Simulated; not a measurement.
# Relaxation around Si on the P site in AlP

Si on the P site in AlP, a crystal with space group F4̄3m: neutral, in a supercell of 54 atoms whose total spin moment was set to 1 μB. The atoms were relaxed with r²SCAN.

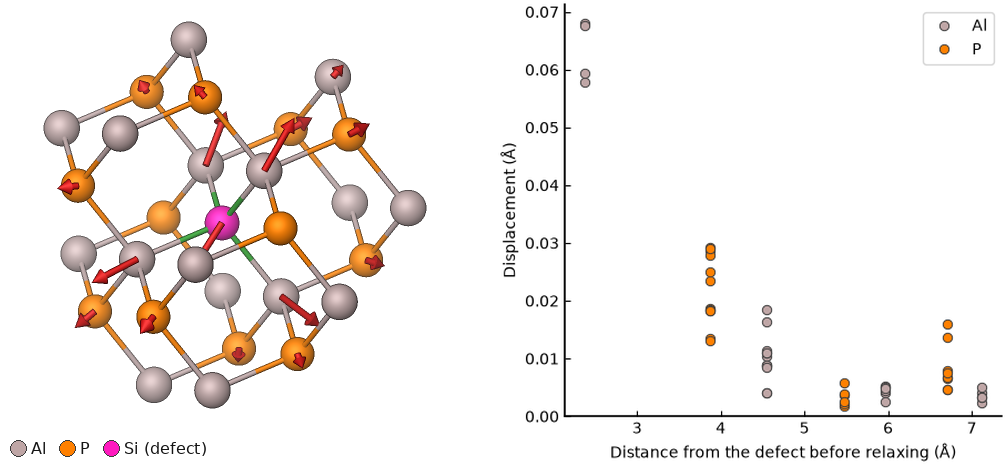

Left: the surroundings of the defect before relaxing, with arrows 22 times as long as the displacements. Right: how far each other atom moves.

The nearest neighbours of the Si atom are four Al. Their distance from it grows from 2.37 to 2.43 Å on average. They don't all do so alike: afterwards they lie between 2.39 and 2.45 Å away. The largest displacement of another atom is 0.07 Å; beyond 5.8 Å, half the shortest distance between a defect and its periodic image, no atom moves by more than 0.02 Å.

Measured cost: 13 min on 4 threads of Arm Neoverse V2, shared host (relaxation of atoms, r2SCAN, spin-polarised, Al27SiP26, 54 atoms, k-mesh 2×2×2, cutoff 500 eV).
